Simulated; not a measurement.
# MnO2 (model structure): convergence and level of theory in optics, part 2 of 2

Settings are changed, step by step, from a base run on MnO2 (model structure). The structure is a model built here, which may or may not match a known phase.

DFT, PBE+U, plane-wave PAW, default files, scalar-relativistic, independent-particle optical response without local fields.

So far. Step 4 (Settings drawn wide): The static polarisability goes from 3.21 to 3.26 Å, the least direct gap goes from 2.07 to 2.05 eV, the onset goes from 2.07 to 2.05 eV and the strongest peak stays at 4.85 eV, at 5.0 times the base run's time. Step 5 (Sum at the mesh points, 18×18×1): The static polarisability stays at 3.21 Å and the least direct gap stays at 2.07 eV, in 55 % of the base run's time.

## (6) One more variant

In this try the input is made faulty on purpose, to show what that does.

Input file input.yaml:

```yaml
crystal:
  lattice:
    - [2.919130445, 0.0, 0.0]
    - [1.4595652225, 2.5280411223, 0.0]
    - [0.0, 0.0, 16.9]
  atoms:
    - { symbol: Mn, position: [0.3333333333, 0.3333333333, 0.5], spin: 4.0 }
    - { symbol: O, position: [0.0, 0.0, 0.5563435715] }
    - { symbol: O, position: [0.6666666667, 0.6666666667, 0.4436564285] }
magnetization:
  spin_polarized: true
kpoints:
  mp_grid: { grid: [10, 10, 1] }
scf:
  occupations: { method: gaussian, width: 0.02 }
  max_iter: 60
hamiltonian:
  xc: pbe
  pseudopotentials: { kind: paw }
  hubbard: [{ species: Mn, l: d, u_eff: 3.9 }]
output:
  optics:
    e_range: [0, 20]
    de: 0.05
    sigma: 0.05
    nscf_kmesh: { grid: [6, 6, 1] }
    bands: { spectra_wanted_up_to: 20 }
    kdotp_interpolation: "off"
```

Started as:

```bash
> dft run input.yaml --threads 4 --pin off --max-ram 8192MiB --backend cpu --events-out ev --progress --plain --runs-dir out
```

Numbers of over 12 decimals in the logs are rounded to 6 here.

The log of the run:

```text
[...]
Crystal: 3 atoms, lattice volume = 124.717 Å³
Basis set: ecut = 420 eV, 2421 PW (Γ)
Bands: 20, of which v1, the nominal top of the filled ones, is band 14 counted from 1 (13 counted from 0)
Symmetry: 12 space group operations
[...]
k-points: 14 of 100
[...]
Starting moments: Σ|m| = 4 μB on 1 of 3 sites
[...]
SCF iter   1: F=—  HF=-5032.877905 eV  |F-HF|=—  |Δ(HF+E_count)|=         —  Δρ=6.49e-2 (↑6.49e-2 ↓5.49e-2)  dr2=1.45e1  dr2_m=7.26e-1  M=3.000 μB ∫|m|=3.693 μB  β_m=0.30  ethr=3.10e-3  ⟨swp⟩=8.0  Hψ=3211  notcnv=0
[...]
SCF iter  18: F=-5031.212576 eV  HF=-5031.212576 eV  |F-HF|=6.37e-12  |Δ(HF+E_count)|=  9.09e-12  Δρ=1.78e-8 (↑1.78e-8 ↓1.05e-8)  dr2=9.79e-13  dr2_m=3.07e-14  M=3.000 μB ∫|m|=3.625 μB  ethr=1.00e-12  ⟨swp⟩=2.0  Hψ=1023  notcnv=0
SCF 1 converged in 18 iterations: F = -5031.212576 eV  dr2 = 9.79e-13
[...]
NSCF: frozen V_eff on 7 k-points
SCF converged after 18 iterations
Magnetization: 3.0000 μB (15.0000 up, 12.0000 down)
Absolute magnetization: 3.6258 μB (∫|ρ↑−ρ↓|, with the PAW one-centre terms)
[...]
Per-site moments (μB) at R_I (Å): [(2.862198, 0.798498), (-0.139386, 0.798498), (-0.139386, 0.798498)]
Free energy (F): -5031.212576 eV
[...]
Internal energy: -5031.212576 eV  (E = F + TS)
E sigma→0 (E₀):  -5031.212576 eV
Fermi energy:    -3.293633 eV
[...]
--- Band table (eV; the first three rows and the last of 28) ---
  k-point 0 ↑: bands = [... 10 lower, -7.8473, -4.9535, -4.7367, -4.6743, -4.6743, -1.0591, -1.0591, 3.0108, ... 2 higher]
  k-point 1 ↑: bands = [... 10 lower, -7.9179, -5.2622, -4.7556, -4.6609, -4.4758, -1.3940, -1.1273, 3.3437, ... 2 higher]
  k-point 2 ↑: bands = [... 10 lower, -8.1436, -5.8357, -4.7466, -4.6030, -4.3870, -2.0662, -1.2491, 4.1924, ... 2 higher]
  k-point 13 ↓: bands = [... 10 lower, -6.0560, -5.7421, -0.7429, -0.4348, -0.2691, 0.3816, 0.4932, 9.1432, ... 2 higher]
Occupation matrices written to <dir>
```

The job ended after 3.2 s (4 threads of Intel Xeon 6975P-C (Granite Rapids), shared host; peak memory 0.45 GiB).

In the SCF lines HF is the Harris–Foulkes energy and dr2 the Hartree energy of the density residual, in eV; the loop may stop once dr2 is under the threshold and the program's other checks hold. Hψ counts applications of the Hamiltonian.

The run finished. A setting was moved off its sound value on purpose, so it serves as a test and not as the result.

The fault put into the input: a coarse mesh summed at its points with narrow lines (output.optics.kdotp_interpolation = "off", output.optics.nscf_kmesh.grid = [6, 6, 1] and output.optics.sigma = 0.05).

The base run's input doesn't have this fault.

The static polarisability goes from 3.21 to 3.11 Å and the least direct gap goes from 2.07 to 2.18 eV, in 26 % of the base run's time. The lines are 0.05 eV wide here and 0.1 eV there, which moves peaks by itself.

The absorbance of the free sheet has structure finer than the step of the table below, so its rows give means over 1 eV, whole bins alone (the curve runs from 0 to 20 eV). Peaks (eV: height): sound run 2.8: 10.8, 3.5: 10.7, 4.8: 11.8, 5.2: 9.88, 5.9: 10.2, 7.0: 7.59, 16.5: 11.3; this run 2.6: 17.4, 2.9: 19.5, 3.1: 17.9, 3.8: 17.7, 4.8: 15.0, 5.1: 18.6, 19.0: 15.9.

The runs together. Absorbance of the free sheet against photon energy; means over each step:

```
photon energy (eV)  sound run (%)  this run (%)
                 1              0             0
                 2           2.16          1.22
                 3           8.60          9.21
                 4           6.82          6.79
                 5           8.51          7.58
                 6           8.08          7.69
                 7           5.74          5.67
                 8           4.42          4.63
                 9           2.07          2.03
                10          0.897          1.07
                11           1.52          1.39
                12           1.53          1.65
                13           2.08          1.89
                14           2.66          2.66
                15           3.91          4.26
                16           6.78          5.85
                17           7.91          8.50
                18           7.38          6.98
                19           6.63          6.41
```

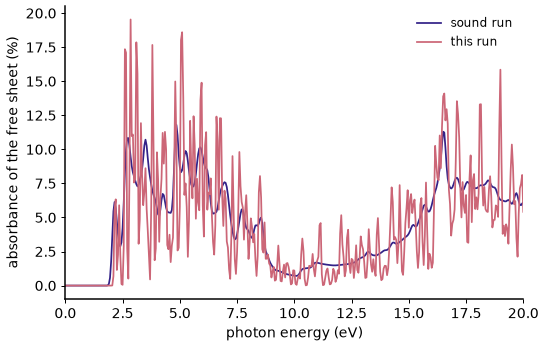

Absorbance of the free sheet, plotted against photon energy.

## (7) Open boundary along the normal

Images of the sheet along the normal can still act on each other, so their distance or their coupling is changed.

input.yaml, the sections that differ from step 6:

```yaml
crystal:
  lattice:
    - [2.919130445, 0.0, 0.0]
    - [1.4595652225, 2.5280411223, 0.0]
    - [0.0, 0.0, 16.9]
  atoms:
    - { symbol: Mn, position: [0.3333333333, 0.3333333333, 0.5], spin: 4.0 }
    - { symbol: O, position: [0.0, 0.0, 0.5563435715] }
    - { symbol: O, position: [0.6666666667, 0.6666666667, 0.4436564285] }
  periodic: [true, true, false]
scf:
  occupations: { method: gaussian, width: 0.02 }
output:
  optics:
    e_range: [0, 20]
    de: 0.05
    sigma: 0.1
    nscf_kmesh: { grid: [18, 18, 1] }
    bands: { spectra_wanted_up_to: 20 }
# magnetization, kpoints, hamiltonian: as in step 6
```

The log of the run:

```text
[...]
Crystal: 3 atoms, lattice volume = 203.744 Å³
Basis set: ecut = 420 eV, 3945 PW (Γ)
Bands: 20, of which v1, the nominal top of the filled ones, is band 14 counted from 1 (13 counted from 0)
[...]
k-points: 14 of 100
[...]
SCF 1 converged in 17 iterations: F = -5031.212585 eV  dr2 = 8.15e-12
[...]
SCF converged after 17 iterations
Magnetization: 3.0000 μB (15.0000 up, 12.0000 down)
[...]
Free energy (F): -5031.212585 eV
[...]
Fermi energy:    -7.360619 eV
[...]
(head of the table of spectra)
# eps_inf(xx yy zz) = 2.462315 2.462315 1.710792
# eps_inf_bands = all
# eps_inf_summed_bands(xx yy zz) = 2.438093 2.438093 1.685027
# eps_inf_completed(xx yy zz) = 2.462315 2.462315 1.710792
# k_sum = mesh_cells
# eps2_relative_error = 0.0008
# eps_inf_relative_error = 0.0041
# f_sum_n_eff(xx yy zz) = 12.337173 12.337173 11.954264 of n_electrons = 27.000000
# f_sum_n_eff_momentum_only(xx yy zz) = 9.502515 9.502515 9.380033
# n_bands = 61
# n_bands_set_by = photon_energy
# valid_up_to_ev = 27.122596
# evaluated_top_ev = 114.250000
# all_electron_strengths = true
# band_completion = completed
# lanczos_steps = 7
# wanted_up_to_ev = 20.000000
# change_inside_cells = 0.0005 (estimated)
```

Wall time 22 s (4 threads); peak memory 1.4 GiB.

Numbers from this step:

```
static polarisability along x                         : 3.213 Å
onset (0.5 % absorbance, or the direct gap if higher) : 2.072 eV
strongest absorbance peak                             : 16.53 eV
peak absorbance                                       : 11.93 %
bands summed                                          : 61
spectra valid up to                                   : 27.12 eV
program's estimate of the k-sum error in Im epsilon   : 0.08 %
electrons in the f-sum                                : 12.34
```

The absorbance of the free sheet has structure finer than the step of the table below, so its rows give means over 1 eV, whole bins alone (the curve runs from 0 to 20 eV). Peaks (eV: height): base run 2.8: 10.8, 3.5: 10.7, 4.8: 11.8, 5.2: 9.88, 5.9: 10.2, 7.0: 7.59, 16.5: 11.3; open boundary along the normal 2.8: 10.8, 3.5: 10.7, 4.8: 11.8, 5.2: 9.88, 5.9: 10.2, 7.0: 7.59, 16.6: 11.8.

The runs together. Absorbance of the free sheet against photon energy; means over each step:

```
photon energy (eV)  base run (%)  open boundary along the normal (%)
                 1             0                                   0
                 2          2.16                                2.16
                 3          8.60                                8.60
                 4          6.82                                6.82
                 5          8.51                                8.51
                 6          8.08                                8.08
                 7          5.74                                5.74
                 8          4.42                                4.42
                 9          2.07                                2.01
                10         0.897                                1.05
                11          1.52                                1.31
                12          1.53                                1.69
                13          2.08                                2.06
                14          2.66                                2.61
                15          3.91                                3.99
                16          6.78                                6.69
                17          7.91                                8.05
                18          7.38                                7.23
                19          6.63                                6.81
```

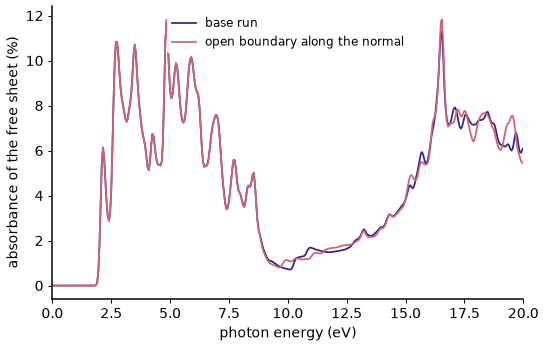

Absorbance of the free sheet, plotted against photon energy.

The static polarisability stays at 3.21 Å, the least direct gap stays at 2.07 eV, the onset stays at 2.07 eV and the strongest peak, at 4.85 eV before, now lies at 16.5 eV (another peak of like height takes the lead), at 1.8 times the base run's time.

## (8) Functional PBEsol

The cell stays as it is, so only the potential changes with the functional.

This step: DFT, PBEsol+U, plane-wave PAW, default files, scalar-relativistic, independent-particle optical response without local fields.

input.yaml, as its differences from that of step 7:

```diff
@@ -9,3 +9,2 @@
     - { symbol: O, position: [0.6666666667, 0.6666666667, 0.4436564285] }
-  periodic: [true, true, false]
 magnetization:
@@ -17,3 +16,3 @@
 hamiltonian:
-  xc: pbe
+  xc: pbesol
   pseudopotentials: { kind: paw }
```

The log of the run:

```text
[...]
Crystal: 3 atoms, lattice volume = 124.717 Å³
Basis set: ecut = 420 eV, 2421 PW (Γ)
Bands: 20, of which v1, the nominal top of the filled ones, is band 14 counted from 1 (13 counted from 0)
[...]
k-points: 14 of 100
[...]
SCF 1 converged in 17 iterations: F = -4987.784592 eV  dr2 = 1.87e-13
[...]
SCF converged after 17 iterations
Magnetization: 3.0000 μB (15.0000 up, 12.0000 down)
[...]
Free energy (F): -4987.784592 eV
[...]
Fermi energy:    -3.358317 eV
[...]
(head of the table of spectra)
# eps_inf(xx yy zz) = 3.443074 3.443074 2.169837
# eps_inf_bands = all
# eps_inf_summed_bands(xx yy zz) = 3.403750 3.403750 2.128277
# eps_inf_completed(xx yy zz) = 3.443074 3.443074 2.169837
# k_sum = mesh_cells
# eps2_relative_error = 0.0008
# eps_inf_relative_error = 0.0041
# f_sum_n_eff(xx yy zz) = 12.405082 12.405082 12.050016 of n_electrons = 27.000000
# f_sum_n_eff_momentum_only(xx yy zz) = 9.584144 9.584144 9.471811
# n_bands = 48
# n_bands_set_by = photon_energy
# valid_up_to_ev = 27.107582
# evaluated_top_ev = 113.400000
# all_electron_strengths = true
# band_completion = completed
# lanczos_steps = 7
# wanted_up_to_ev = 20.000000
# change_inside_cells = 0.0010 (estimated)
```

Wall time 13 s (4 threads); peak memory 1 GiB; 47 s of CPU time.

Read-outs, printed or worked out from the files:

| Property | Result |
| --- | --- |
| absolute magnetization | 3.650 μB |
| site moments | 2.867, -0.1456, -0.1456 μB |
| static polarisability along x | 3.286 Å |
| onset (0.5 % absorbance, or the direct gap if higher) | 2.035 eV |
| strongest absorbance peak | 16.40 eV |
| peak absorbance | 11.98 % |
| least direct gap on the mesh | 2.035 eV |
| bands summed | 48 |
| spectra valid up to | 27.11 eV |
| electrons in the f-sum | 12.41 |

The absorbance of the free sheet has structure finer than the step of the table below, so its rows give means over 1 eV, whole bins alone (the curve runs from 0 to 20 eV). Peaks (eV: height): base run 2.8: 10.8, 3.5: 10.7, 4.8: 11.8, 5.2: 9.88, 5.9: 10.2, 7.0: 7.59, 16.5: 11.3; functional PBEsol 2.7: 10.8, 3.5: 10.3, 4.2: 6.79, 4.9: 11.2, 5.9: 10.2, 7.0: 7.98, 16.4: 12.0.

The runs together. Table of absorbance of the free sheet by photon energy; means over each step:

```
photon energy (eV)  base run (%)  functional PBEsol (%)
                 1             0                      0
                 2          2.16                   2.41
                 3          8.60                   8.72
                 4          6.82                   6.68
                 5          8.51                   8.19
                 6          8.08                   8.21
                 7          5.74                   5.95
                 8          4.42                   4.23
                 9          2.07                   2.52
                10         0.897                  0.963
                11          1.52                   1.56
                12          1.53                   1.58
                13          2.08                   2.11
                14          2.66                   2.73
                15          3.91                   4.26
                16          6.78                   7.66
                17          7.91                   7.61
                18          7.38                   7.28
                19          6.63                   6.52
```

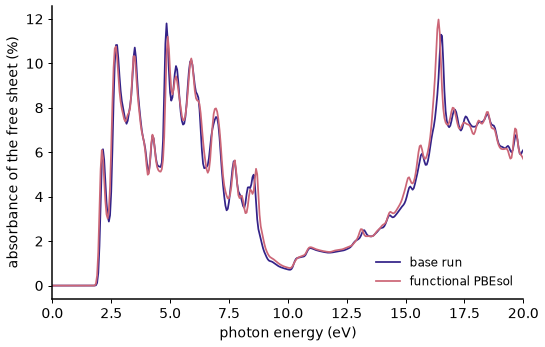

Absorbance of the free sheet against photon energy.

The static polarisability goes from 3.21 to 3.29 Å, the least direct gap goes from 2.07 to 2.03 eV, the onset goes from 2.07 to 2.03 eV and the strongest peak, at 4.85 eV before, now lies at 16.4 eV (another peak of like height takes the lead), at about the same cost.

## (9) Runs side by side

Missteps, static runs and runs along another axis are left out of this table.

Times are for 4 threads of Intel Xeon 6975P-C (Granite Rapids), shared host. The series side by side:

```
no.                                                run  static polarisability along x (Å)  least direct gap on the mesh (eV)   time  memory (GiB)
  1                                           spectrum                              3.213                              2.072   12 s           1.0
  2                                settings drawn wide                              3.256                              2.050   61 s           3.2
  3  sum at the mesh points, 18×18×1 (k not converged)                              3.212                              2.072  6.7 s          0.78
  4                     open boundary along the normal                              3.213                              2.072   22 s           1.4
  5                                  functional PBEsol                              3.286                              2.035   13 s           1.0
```

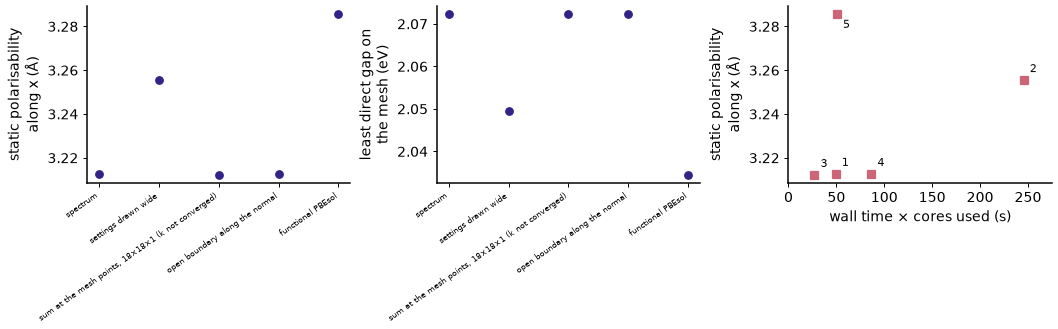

The series as plots; the last panel sets the first result against cost, with the runs numbered as in the table.

## (10) What came out

- static polarisability along x: 3.21 Å
- onset (0.5 % absorbance, or the direct gap if higher): 2.07 eV
- strongest absorbance peak: 4.85 eV
- peak absorbance: 11.8 %

The static polarisability, missteps apart, moves most in “functional PBEsol” (+2 %) and “settings drawn wide” (+1 %). It changes by under 1 % in “sum at the mesh points, 18×18×1” and “open boundary along the normal”. Lines 0.1 eV wide carry a tail of absorption under the direct gap, past the threshold already at 1.94 eV. Across the runs of step 9 the static polarisability along x runs from 3.21 Å (sum at the mesh points, 18×18×1 (k not converged)) to 3.29 Å (functional PBEsol), while the wall time spans a factor of 9.1. Excitons and phonon-assisted transitions are missing, and so are local fields. In the base run ε includes the program's bounded estimate of what the bands above those summed add. The magnetic state comes from one start and need not be the lowest. In the base run the cell is 16.9 Å high, and the in-plane polarisability is (ε − 1) times that height over 4π; a run in another cell uses its own height.

[Logs are printed without paths, hosts, clocks, repeated set-up lines and the standing remarks that a program may print on its own settings, such as how far it seeks lower states.]

[Hosts, paths, dates, database ids (printed as entryN), source tags and the programs' standing remarks are cut or masked in the printed files.]
